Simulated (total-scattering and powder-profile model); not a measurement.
# TiNi: how vibrations blur the distances

TiNi in the tetragonal space group P4/mmm, a = 2.736 Å and c = 3.581 Å (computed by DFT). G(r) was computed for X-rays from the same positions with three strengths of thermal motion, and cut at Q = 22 Å⁻¹.

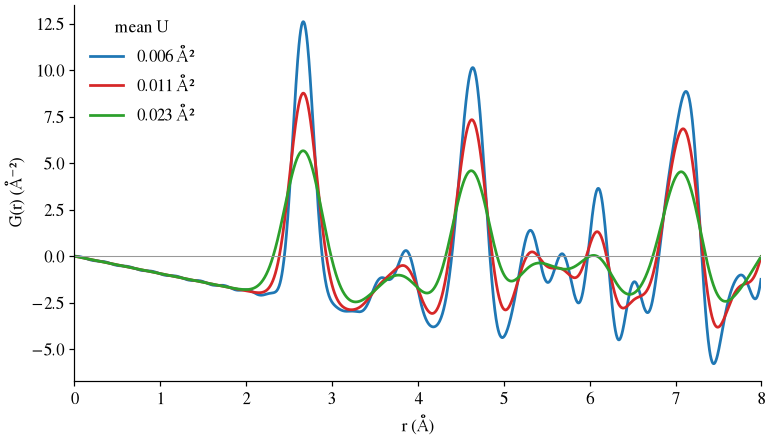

The highest peak shown, at 2.67 Å, sinks from 12.6 to 5.7 Å⁻² as the mean square displacement of the atoms (along one direction) goes from 0.006 to 0.023 Å². A pair's distance spreads by the displacements of both atoms, so its peak has the variance Uᵢ + Uⱼ; the number of pairs, and with it the area, stays. In this model the atoms move independently. Real neighbours move partly together, which keeps the first peaks sharper. The run says nothing on whether this crystal structure is the stable one.
